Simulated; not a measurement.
**The substitutional impurity B_Ca in CaO (Fm-3m) at charge +1**

How does the lattice of CaO (Fm-3m) respond to B_Ca at charge +1, and which states lie at the filling edge? The model is a cell of 64 host atoms with 1 Ca taken out and 1 B put in.

Calculated with an electronic-structure code; plane-wave PAW DFT, PBE; relaxation and single points of a defect supercell at fixed charge in a uniform background.

**1. Starting point**

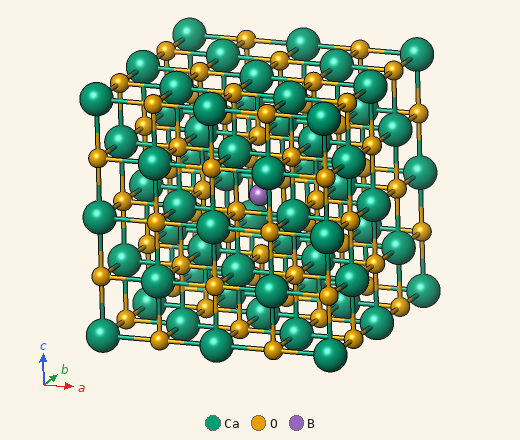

Start, viewed slightly off an axis; calcium teal, oxygen orange, boron purple. Some periodic images of atoms are drawn too.

The cell holds 64 atoms: 31 Ca, 32 O and 1 B. Cell: a = 9.660 Å, b = 9.660 Å, c = 9.660 Å, α = 90.0°, β = 90.0°, γ = 90.0°. It derives from CaO (space group Fm-3m). Nearest the centre at fractional (0.500, 0.500, 0.500): B57 at 0.00 Å, O31 at 2.42 Å, O61 at 2.42 Å, O53 at 2.42 Å, O63 at 2.42 Å, O62 at 2.42 Å, O46 at 2.42 Å, Ca12 at 3.42 Å. The cell carries charge +1.

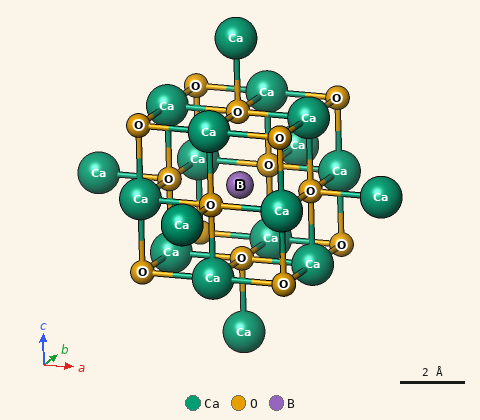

The atoms within 5 Å of the centre.

Coordinates:

```xyz
64
Lattice="9.6604 0.0000 0.0000 0.0000 9.6604 0.0000 0.0000 0.0000 9.6604" Properties=species:S:1:pos:R:3 pbc="T T T"
Ca    0.0000    0.0000    0.0000
Ca    0.0000    2.4151    2.4151
Ca    2.4151    0.0000    2.4151
Ca    2.4151    2.4151    0.0000
O     0.0000    0.0000    2.4151
O     0.0000    2.4151    0.0000
O     2.4151    0.0000    0.0000
O     2.4151    2.4151    2.4151
Ca    0.0000    0.0000    4.8302
Ca    0.0000    2.4151    7.2453
Ca    2.4151    0.0000    7.2453
Ca    2.4151    2.4151    4.8302
O     0.0000    0.0000    7.2453
O     0.0000    2.4151    4.8302
O     2.4151    0.0000    4.8302
O     2.4151    2.4151    7.2453
Ca    0.0000    4.8302    0.0000
Ca    0.0000    7.2453    2.4151
Ca    2.4151    4.8302    2.4151
Ca    2.4151    7.2453    0.0000
O     0.0000    4.8302    2.4151
O     0.0000    7.2453    0.0000
O     2.4151    4.8302    0.0000
O     2.4151    7.2453    2.4151
Ca    0.0000    4.8302    4.8302
Ca    0.0000    7.2453    7.2453
Ca    2.4151    4.8302    7.2453
Ca    2.4151    7.2453    4.8302
O     0.0000    4.8302    7.2453
O     0.0000    7.2453    4.8302
O     2.4151    4.8302    4.8302
O     2.4151    7.2453    7.2453
Ca    4.8302    0.0000    0.0000
Ca    4.8302    2.4151    2.4151
Ca    7.2453    0.0000    2.4151
Ca    7.2453    2.4151    0.0000
O     4.8302    0.0000    2.4151
O     4.8302    2.4151    0.0000
O     7.2453    0.0000    0.0000
O     7.2453    2.4151    2.4151
Ca    4.8302    0.0000    4.8302
Ca    4.8302    2.4151    7.2453
Ca    7.2453    0.0000    7.2453
Ca    7.2453    2.4151    4.8302
O     4.8302    0.0000    7.2453
O     4.8302    2.4151    4.8302
O     7.2453    0.0000    4.8302
O     7.2453    2.4151    7.2453
Ca    4.8302    4.8302    0.0000
Ca    4.8302    7.2453    2.4151
Ca    7.2453    4.8302    2.4151
Ca    7.2453    7.2453    0.0000
O     4.8302    4.8302    2.4151
O     4.8302    7.2453    0.0000
O     7.2453    4.8302    0.0000
O     7.2453    7.2453    2.4151
B     4.8302    4.8302    4.8302
Ca    4.8302    7.2453    7.2453
Ca    7.2453    4.8302    7.2453
Ca    7.2453    7.2453    4.8302
O     4.8302    4.8302    7.2453
O     4.8302    7.2453    4.8302
O     7.2453    4.8302    4.8302
O     7.2453    7.2453    7.2453
```

Screening for the image-charge correction: ε∞ = 3.79, ε0 = 16.74, from a response run on this crystal (DFPT, PBE) at that run's own cell.

The cell's shortest repeat is 9.7 Å.

**2. Geometry, PBE**

Each atom starts 0.03 Å or so off its site in a random direction: a symmetric start keeps its symmetry, and would miss off-centre moves and Jahn–Teller distortions. Forces are taken at the zone centre alone. The cell holds 1 electron fewer than the neutral one, with a uniform background that keeps it neutral on the whole.

qp1.relax_smeared/input.yaml

```yaml
crystal:
  lattice:
    - [4.83021057, 0.0, 0.0]
    - [0.0, 4.83021057, 0.0]
    - [0.0, 0.0, 4.83021057]
  atoms:
    - { symbol: Ca, position: [0.0, 0.0, 0.0] }
    - { symbol: Ca, position: [0.0, 0.5, 0.5] }
    - { symbol: Ca, position: [0.5, 0.0, 0.5] }
    - { symbol: Ca, position: [0.5, 0.5, 0.0] }
    - { symbol: O, position: [0.0, 0.0, 0.5] }
    - { symbol: O, position: [0.0, 0.5, 0.0] }
    - { symbol: O, position: [0.5, 0.0, 0.0] }
    - { symbol: O, position: [0.5, 0.5, 0.5] }
  supercell: [2, 2, 2]
  defects: [{ substitution: { at: 56, symbol: B } }]
total_charge: 1
basis:
  ecutwfc: 420
  xc_grid: 2
hamiltonian:
  xc: pbe
  pseudopotentials: { kind: paw, paw: { folder: soft_1 } }
kpoints:
  mp_grid: { grid: [1, 1, 1] }
scf:
  occupations: { method: fermi_dirac, width: 0.01 }
  max_iter: 100
output:
  forces: true
  charged_corrections: { epsilon: 3.79, static_epsilon: 16.74 }
relax:
  f_tol: 0.008
  max_steps: 80
  random_displacement: { amplitude: 0.03, seed: 5 }
checkpoint:
  write: "../qp1.relax_smeared.run"
  compress: false
  write_wavefunctions: true
  write_every: 100000
```

Command:

```bash
> dft run input.yaml --threads 4 --pin off --max-ram 7536MiB --backend cpu --events-out ev --progress --plain --runs-dir out
```

Numbers of over 12 decimals in the logs are rounded to 6 here.

Output:

```text
[... repeated set-up lines and file paths are left out, and long positions are rounded to six places ...]
Engine: dft, aarch64-unknown-linux-gnu
Pseudopotentials: kind: paw
Pseudopotential: Ca, paw, valence charge 10, recommended cutoff 420 eV (normal), soft_1/Ca.paw
Pseudopotential: O, paw, valence charge 6, recommended cutoff 420 eV (normal), soft_1/O.paw
Pseudopotential: B, paw, valence charge 3, recommended cutoff 420 eV (normal), soft_1/B.paw
Functional definition: PBE
  parameter kappa = 0.804
  parameter beta = 0.066725
  exchange = pbe_x(kappa = kappa, mu = beta*pi^2/3)
  correlation = pbe_c(beta = beta)
Crystal: 64 atoms, lattice volume = 901.547 Å³
Basis set: ecut = 420 eV, 17557 PW (Γ), exchange–correlation on 144×144×144 points (8 copies of the dense FFT grid, shifted against one another)
Bands: 316, of which v1, the nominal top of the filled ones, is band 252 counted from 1 (251 counted from 0)
Symmetry: 1 space group operations
k-points: 1
Non-local potential: Ca, projectors of the file, l = 0: 3, l = 1: 2, l = 2: 2
Non-local potential: O, projectors of the file, l = 0: 2, l = 1: 2, l = 2: 1
Non-local potential: B, projectors of the file, l = 0: 2, l = 1: 2, l = 2: 1
PAW form: soft (Blöchl's): semilocal exchange-correlation on the pseudo side does not see the compensation charge
PAW one-centre angular grid: Ca, 110 points (default); XC on 64 Gauss nodes
PAW one-centre angular grid: O, 110 points (default); XC on 64 Gauss nodes
PAW one-centre angular grid: B, 110 points (default); XC on 64 Gauss nodes
Initial density: superposition of atomic densities (chi_scale 0.1, normalization cell, long waves kept (reshape's long-wave potential 0.30 eV rms))
Initial wavefunctions: pseudopotential atomic-orbital guess
Functional: x = pbe(κ = 0.804, μ = 0.219515), c = pbe(β = 0.066725)
SCF iter   1: F=—  HF=-74769.964615 eV  |F-HF|=—  |Δ(HF+E_count)|=         —  Δρ=1.00e-1  dr2=1.16e2  ethr=3.10e-3  ⟨swp⟩=7.0  Hψ=1331  notcnv=0  defer=40
preconditioner: auto → Resta (q_TF=auto, 2.476 Å⁻¹)  ε∞=3.5  [insulator: Δε(μ)=1.221 eV  Ē_g=16.534 eV  σ=0.010 eV  W_gap=1.00  n_scr=250 (ndim 8)  ℏωp=26.0 eV  f_vac=0.000  D(μ)=0.00/eV (n_scr^D=0)  ε∞_Penn≈3.5]
SCF iter   2: F=—  HF=-74743.798487 eV  |F-HF|=—  |Δ(HF+E_count)|=    2.62e1  Δρ=2.85e-2  dr2=1.34e1  ethr=3.10e-3  ⟨swp⟩=4.0  Hψ=633  notcnv=0  defer=60
SCF iter   3: F=—  HF=-74742.046264 eV  |F-HF|=—  |Δ(HF+E_count)|=    1.75e0  Δρ=1.40e-2  dr2=2.45e0  ethr=2.65e-3  ⟨swp⟩=3.0  Hψ=465  notcnv=0  defer=60
SCF iter   4: F=—  HF=-74742.178414 eV  |F-HF|=—  |Δ(HF+E_count)|=   1.32e-1  Δρ=1.59e-2  dr2=5.84e0  ethr=4.87e-4  ⟨swp⟩=23.0  Hψ=1598  notcnv=0  defer=59  recentre
SCF iter   5: F=—  HF=-74742.189717 eV  |F-HF|=—  |Δ(HF+E_count)|=   1.13e-2  Δρ=7.17e-3  dr2=8.14e-1  ethr=4.87e-4  ⟨swp⟩=19.0  Hψ=1508  notcnv=0  defer=60
SCF iter   6: F=—  HF=-74742.206877 eV  |F-HF|=—  |Δ(HF+E_count)|=   1.72e-2  Δρ=3.48e-3  dr2=1.70e-1  ethr=1.62e-4  ⟨swp⟩=12.0  Hψ=1252  notcnv=0  defer=58
SCF iter   7: F=—  HF=-74742.200389 eV  |F-HF|=—  |Δ(HF+E_count)|=   6.49e-3  Δρ=7.65e-4  dr2=1.23e-2  ethr=3.38e-5  ⟨swp⟩=6.0  Hψ=360  notcnv=0  defer=58
SCF iter   8: F=—  HF=-74742.201418 eV  |F-HF|=—  |Δ(HF+E_count)|=   1.03e-3  Δρ=7.32e-4  dr2=1.41e-2  ethr=2.43e-6  ⟨swp⟩=2.0  Hψ=404  notcnv=0  defer=58
SCF iter   9: F=—  HF=-74742.201137 eV  |F-HF|=—  |Δ(HF+E_count)|=   2.81e-4  Δρ=1.19e-4  dr2=3.19e-4  ethr=2.43e-6  ⟨swp⟩=1.0  Hψ=258  notcnv=0  defer=58
SCF iter  10: F=—  HF=-74742.202291 eV  |F-HF|=—  |Δ(HF+E_count)|=   1.15e-3  Δρ=6.04e-5  dr2=8.25e-5  ethr=6.34e-8  ⟨swp⟩=2.0  Hψ=479  notcnv=0  defer=58
SCF iter  11: F=-74742.202290 eV  HF=-74742.202291 eV  |F-HF|=1.03e-6  |Δ(HF+E_count)|=   4.05e-7  Δρ=1.15e-5  dr2=1.58e-6  ethr=3.17e-10  ⟨swp⟩=3.0  Hψ=923  notcnv=0
SCF 1 converged in 11 iterations: F = -74742.202290 eV  dr2 = 1.58e-6
  greatest PAW one-centre occupation: 0.995 electrons in one spin orbital (limit 2), on the Ca atom at site 49 (counted from 0), in its partial waves of l = 0
relax step   1: F+E_penalty+E_count = -74742.20228998 eV  Δ(F+E_penalty+E_count) = +0.000e0 eV  max|allowed force component| = 1.131e0 eV/Å  Δτ_max = 0.0000 Å  (11 SCF iters, dr2 threshold 1.60e-6 eV, accepted)
[... the SCF cycles and remarks between the steps are left out from here to the last step ...]
relax step   2: F+E_penalty+E_count = -74743.17987776 eV  Δ(F+E_penalty+E_count) = -9.776e-1 eV  max|allowed force component| = 1.179e0 eV/Å  Δτ_max = 0.1857 Å  (6 SCF iters, dr2 threshold 7.99e-5 eV, accepted)
relax step   3: F+E_penalty+E_count = -74744.26459348 eV  Δ(F+E_penalty+E_count) = -1.085e0 eV  max|allowed force component| = 1.674e0 eV/Å  Δτ_max = 0.1952 Å  (6 SCF iters, dr2 threshold 8.69e-5 eV, accepted)
relax step   4: F+E_penalty+E_count = -74745.52490509 eV  Δ(F+E_penalty+E_count) = -1.260e0 eV  max|allowed force component| = 2.028e0 eV/Å  Δτ_max = 0.1944 Å  (6 SCF iters, dr2 threshold 1.00e-4 eV, accepted)
relax step   5: F+E_penalty+E_count = -74746.55808141 eV  Δ(F+E_penalty+E_count) = -1.033e0 eV  max|allowed force component| = 2.501e0 eV/Å  Δτ_max = 0.1953 Å  (6 SCF iters, dr2 threshold 1.00e-4 eV, accepted)
relax step   6: F+E_penalty+E_count = -74747.68922706 eV  Δ(F+E_penalty+E_count) = -1.131e0 eV  max|allowed force component| = 2.794e0 eV/Å  Δτ_max = 0.1928 Å  (6 SCF iters, dr2 threshold 1.00e-4 eV, accepted)
relax step   7: F+E_penalty+E_count = -74749.04689817 eV  Δ(F+E_penalty+E_count) = -1.358e0 eV  max|allowed force component| = 2.520e0 eV/Å  Δτ_max = 0.1931 Å  (6 SCF iters, dr2 threshold 1.00e-4 eV, accepted)
relax step   8: F+E_penalty+E_count = -74750.10388370 eV  Δ(F+E_penalty+E_count) = -1.057e0 eV  max|allowed force component| = 1.607e0 eV/Å  Δτ_max = 0.2000 Å  (6 SCF iters, dr2 threshold 1.00e-4 eV, accepted)
relax step   9: F+E_penalty+E_count = -74750.45853585 eV  Δ(F+E_penalty+E_count) = -3.547e-1 eV  max|allowed force component| = 1.339e0 eV/Å  Δτ_max = 0.2000 Å  (5 SCF iters, dr2 threshold 1.00e-4 eV, accepted)
relax step  10: F+E_penalty+E_count = -74750.66639602 eV  Δ(F+E_penalty+E_count) = -2.079e-1 eV  max|allowed force component| = 1.302e-1 eV/Å  Δτ_max = 0.2000 Å  (6 SCF iters, dr2 threshold 1.00e-4 eV, accepted)
relax step  11: F+E_penalty+E_count = -74750.67956047 eV  Δ(F+E_penalty+E_count) = -1.316e-2 eV  max|allowed force component| = 2.409e-2 eV/Å  Δτ_max = 0.0199 Å  (7 SCF iters, dr2 threshold 1.06e-6 eV, accepted)
SCF iter   1: F=—  HF=-74750.679588 eV  |F-HF|=—  |Δ(HF+E_count)|=         —  Δρ=2.01e-4  dr2=3.46e-4  ethr=8.24e-7  ⟨swp⟩=5.0  Hψ=744  notcnv=0  defer=60
SCF iter   2: F=—  HF=-74750.679484 eV  |F-HF|=—  |Δ(HF+E_count)|=   1.04e-4  Δρ=9.64e-5  dr2=7.05e-5  ethr=6.87e-8  ⟨swp⟩=2.0  Hψ=499  notcnv=0  defer=60
SCF iter   3: F=—  HF=-74750.678061 eV  |F-HF|=—  |Δ(HF+E_count)|=   1.42e-3  Δρ=4.04e-5  dr2=1.16e-5  ethr=1.40e-8  ⟨swp⟩=2.0  Hψ=508  notcnv=0  defer=60
SCF iter   4: F=—  HF=-74750.679857 eV  |F-HF|=—  |Δ(HF+E_count)|=   1.80e-3  Δρ=1.56e-5  dr2=1.69e-6  ethr=2.30e-9  ⟨swp⟩=2.0  Hψ=383  notcnv=0  defer=60
SCF iter   5: F=—  HF=-74750.679858 eV  |F-HF|=—  |Δ(HF+E_count)|=   2.18e-7  Δρ=3.79e-6  dr2=1.17e-7  ethr=3.35e-10  ⟨swp⟩=2.0  Hψ=379  notcnv=0  defer=60
SCF iter   6: F=-74750.679858 eV  HF=-74750.679858 eV  |F-HF|=1.38e-8  |Δ(HF+E_count)|=   6.06e-8  Δρ=2.11e-6  dr2=3.32e-8  ethr=1.27e-11  ⟨swp⟩=4.0  Hψ=920  notcnv=0
SCF 12 converged in 6 iterations: F = -74750.679858 eV  dr2 = 3.32e-8
relax step  12: F+E_penalty+E_count = -74750.67985767 eV  Δ(F+E_penalty+E_count) = -2.972e-4 eV  max|allowed force component| = 4.040e-3 eV/Å  Δτ_max = 0.0036 Å  (6 SCF iters, accepted)
NSCF: frozen V_eff on 1 k-points
the band table was solved once a step of the walk had ended and its energy, with any forces and stress, was formed, with the checks that follow a solve (1337 applications of the Hamiltonian). They found nothing against the state; [...]
SCF converged after 6 iterations
Free energy (F): -74750.679858 eV
Harris-Foulkes:  -74750.679858 eV  (|F-HF|=1.38e-8)
Internal energy: -74750.679858 eV  (E = F + TS)
E sigma→0 (E₀):  -74750.679858 eV
Fermi energy:    9.249161 eV
--- Per-component energies (eV) ---
  E_band       = -3322.814210
  E_kinetic    = 13386.262005
  E_local      = -28975.637504  (includes V_loc(G=0)·N_el)
  E_nonlocal   = 4474.844556
  E_hartree    = 9681.209284
  E_xc         = -6344.758829
  E_vxc        = -7958.187170  (∫ρ·V_xc dr)
  E_paw        = -32101.026579  (= ΣΔE_a)
  E_vpaw       = -3612.531831  (= ΣTr[D̂ρ^β])
  E_aug_tail   = 0.024126  (compensation charges beyond the density's cutoff)
  E_ewald      = -34871.596917
  E_smearing   = -0.000000  (= −TS)
  E_closure    = 0.000000  (closes the sum)
  E_deformation_potential = 18.573824  (in the stress; not in F)
  Σ components = -74750.679858   (vs F -74750.679858, Δ=0.00e0)
--- Forces (eV/Å), atoms counted from 1 ---
  atom   1  Ca    -0.00035096    -0.00012226     0.00037513
  atom   2  Ca     0.00037264    -0.00005546    -0.00030550
  [... 9 atoms left out ...]
  atom  12  Ca    -0.00356990    -0.00368318    -0.00169479
  [... 6 atoms left out ...]
  atom  19  Ca     0.00000079    -0.00019756     0.00151206
  [... 11 atoms left out ...]
  atom  31  O     -0.00157648     0.00132414    -0.00145320
  [... 2 atoms left out ...]
  atom  34  Ca    -0.00003869    -0.00041228     0.00109838
  [... 11 atoms left out ...]
  atom  46  O      0.00109605    -0.00098779    -0.00130627
  [... 6 atoms left out ...]
  atom  53  O     -0.00009798    -0.00001659    -0.00001698
  [... 3 atoms left out ...]
  atom  57  B      0.00404108     0.00333328    -0.00394500
  [... 3 atoms left out ...]
  atom  61  O      0.00124990     0.00123140     0.00148399
  atom  62  O     -0.00003808    -0.00018152    -0.00005711
  atom  63  O     -0.00000192    -0.00004652     0.00005251
  [... 1 atom left out ...]
  max |Σ_I F_I| component: 9.41e-5 eV/Å
--- Charged-cell corrections in eV (Makov–Payne, q = +1.000 e, ε = 16.740) ---
  F (periodic)     = -74750.679858  (uncorrected; the corrections below are reported, never added to it)
  E_corr1          = +0.126321  (monopole, q²α_M/2εL)
  F Makov-Payne    = -74750.553537  (F + E_corr1; no measured alignment; for a localised charge, not one spread in a band: unchecked)
  no potential alignment in this run, which stands beside a crystal: run the host's input off dft write-host-input, and read the two finished runs by dft place-levels (neither reads a slab, a wire or a sheet, whose cell leaves a vacuum)
--- Band table (eV) ---
  k-point 0: bands = ["-30.4493", "-30.4330", "-30.4329", "-30.4109", [... 308 left out ...] "15.0086", "15.0370", "15.0371", "15.0558"]
--- Relaxed structure (12 steps of the walk, 12 accepted, 0 SCFs on fresh bases) ---
  F+E_penalty+E_count = -74750.67985767 eV   max|allowed force component| = 4.040e-3 eV/Å
  atoms:
    - { symbol: Ca, position: [-0.001757, -0.001851, 0.001555] }
    - { symbol: Ca, position: [-0.000725, 0.251384, 0.249097] }
    [... 9 atoms left out ...]
    - { symbol: Ca, position: [0.239132, 0.239049, 0.499513] }
    [... 6 atoms left out ...]
    - { symbol: Ca, position: [0.259931, 0.499132, 0.246734] }
    [... 11 atoms left out ...]
    - { symbol: O, position: [0.307666, 0.486201, 0.513525] }
    [... 2 atoms left out ...]
    - { symbol: Ca, position: [0.499221, 0.259853, 0.246751] }
    [... 11 atoms left out ...]
    - { symbol: O, position: [0.486280, 0.307585, 0.513525] }
    [... 6 atoms left out ...]
    - { symbol: O, position: [0.502790, 0.502703, 0.224117] }
    [... 3 atoms left out ...]
    - { symbol: B, position: [0.433527, 0.433448, 0.566277] }
    [... 3 atoms left out ...]
    - { symbol: O, position: [0.486280, 0.486203, 0.692138] }
    - { symbol: O, position: [0.502789, 0.775593, 0.497010] }
    - { symbol: O, position: [0.775683, 0.502704, 0.497008] }
    [... 1 atom left out ...]
```

Run time: 88 s. Hardware: 4 threads of Arm Neoverse V1, shared host; peak memory 1.2 GiB; 5.5 min of CPU time.

Step by step:

| step | energy less that of the first step (eV) | largest force component (eV/Å) |
| --- | --- | --- |
| 1 | 0.0000 | 1.1309 |
| 2 | -0.9776 | 1.1794 |
| 3 | -2.0623 | 1.6741 |
| 4 | -3.3226 | 2.0279 |
| 5 | -4.3558 | 2.5011 |
| 6 | -5.4869 | 2.7941 |
| 7 | -6.8446 | 2.5199 |
| 8 | -7.9016 | 1.6075 |
| 9 | -8.2562 | 1.3385 |
| 10 | -8.4641 | 0.1302 |
| 11 | -8.4773 | 0.0241 |
| 12 | -8.4776 | 0.0040 |

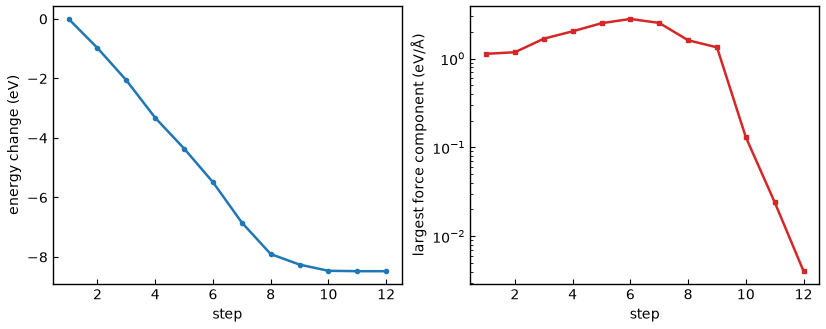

Energy and largest force along the relaxation.

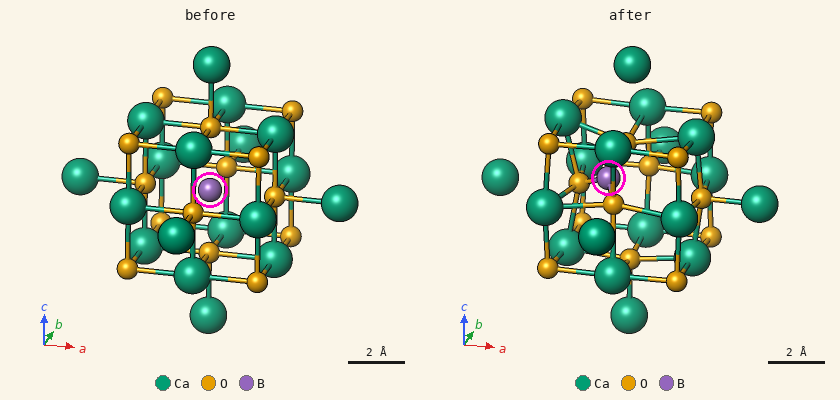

Before and after: the atoms that start within 5 Å of the centre. B57, which moves most, is ringed if it is among them. Bonds to atoms that aren't drawn are left out.

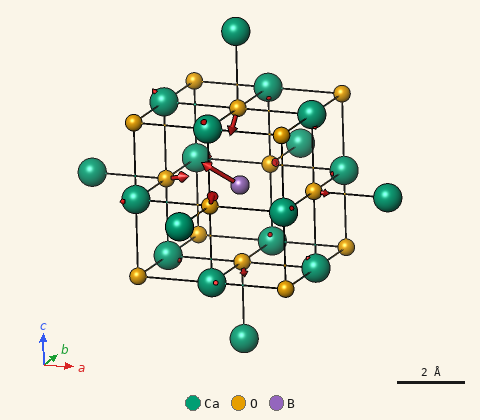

Displacements in the relaxation from the typed sites near the centre, exaggerated, the mean shift taken out; the longest in the cell stands for 1.11 Å.

The atoms that moved most (Å, from the sites as typed, ahead of the random displacement, the mean shift of all atoms taken out):

| atom | dx | dy | dz | length |
| --- | --- | --- | --- | --- |
| B57 | -0.643 | -0.643 | 0.643 | 1.114 |
| O46 | -0.134 | 0.556 | 0.134 | 0.587 |
| O31 | 0.556 | -0.134 | 0.134 | 0.587 |
| O61 | -0.134 | -0.134 | -0.556 | 0.587 |
| O63 | 0.247 | 0.026 | -0.026 | 0.250 |
| O53 | 0.026 | 0.026 | -0.247 | 0.250 |
| O62 | 0.026 | 0.247 | -0.026 | 0.250 |
| Ca27 | -0.106 | 0.002 | 0.106 | 0.150 |

The largest force component ends at 0.0040 eV/Å, within the tolerance of 0.008 eV/Å. The energy fell by 8.48 eV, counted from the randomly displaced start.

Neighbours of B57 at the end:

| atom | distance (Å) |
| --- | --- |
| O31 | 1.413 |
| O61 | 1.413 |
| O46 | 1.413 |
| Ca27 | 2.733 |
| Ca12 | 2.733 |
| Ca42 | 2.733 |
| O16 | 3.076 |
| O62 | 3.438 |
| O63 | 3.438 |
| O53 | 3.438 |

Among the atoms that came to bonding distance: O31–B57 1.41 Å (from 2.42); O46–B57 1.41 Å (from 2.42); O61–B57 1.41 Å (from 2.42).

[end of part 1 of 2]

[Logs are printed without paths, hosts, clocks, repeated set-up lines and the standing remarks that a program may print on its own settings, such as how far it seeks lower states.]

[Hosts, paths, dates, database ids (printed as entryN), source tags and the programs' standing remarks are cut or masked in the printed files.]

[A defect's name tells the site on which it was built; relaxed atoms can leave that site.]

[For some hosts the program warned that the k-mesh of the response run may be too coarse for force constants and the static dielectric constant; such warnings are not shown here.]
